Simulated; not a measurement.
# Tl(001): what the surface adds to the bands

A film of Tl (space group P6₃/mmc) with (001) faces, 6 atomic planes thick (a = 3.456 Å in the plane). Dots are coloured by the share of each state in the outer layers of the two faces and the vacuum beyond; lines join the levels by number. Computed with PBEsol (a plane-wave cutoff of 420 eV and 12 × 12 × 1 k-points). Zero is the Fermi level.

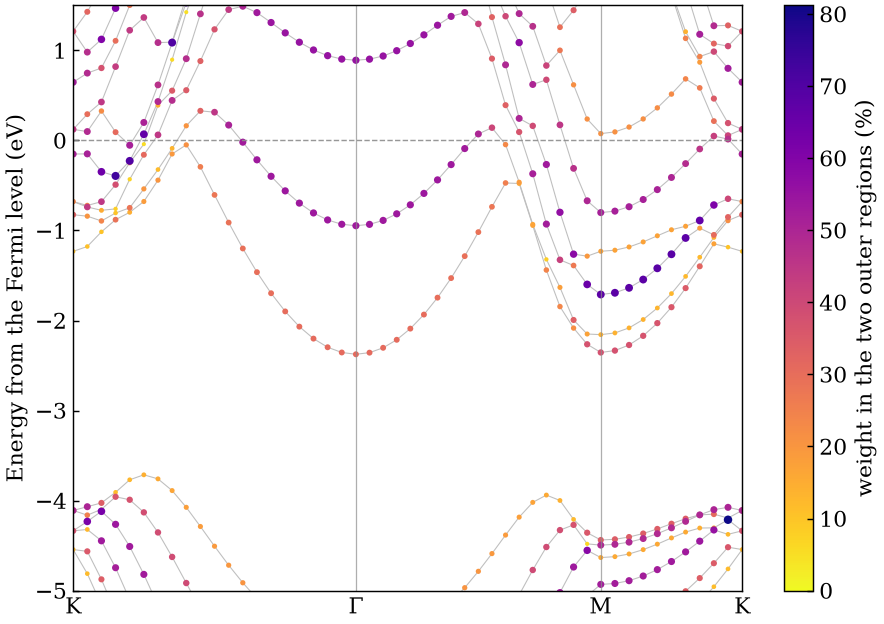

**Which states would you call surface states, and how can you tell?** Those with their weight in the outer layers and next to none in the middle, such as the level at −1.71 eV at M.

**Why are there so many separate lines?** The slab is 6 atomic planes thick, so each bulk band appears as a bundle of standing waves across the film.

Levels at the labelled points that keep to the outer layers:

| point | energy (eV) | weight in the two outer regions (%) | weight in the middle region (%) |
| --- | --- | --- | --- |
| M | −1.71 | 68 | 7 |

For comparison, half of all levels shown have more than 36 % of their weight in the outer regions and more than 16 % in the middle one. In a film of 6 planes other surface states can reach the middle too and so miss this list.

Spin–orbit coupling is left out. It splits the 6p states of Tl by over 1 eV, so the real states there look different.

The run (SCF, states at listed k-points, fields at the nuclei and DOS, PBEsol, Tl, 6 atoms, k-mesh 12×12×1, cutoff 420 eV) took 24 s on 2 threads of Arm Neoverse V1, shared host.
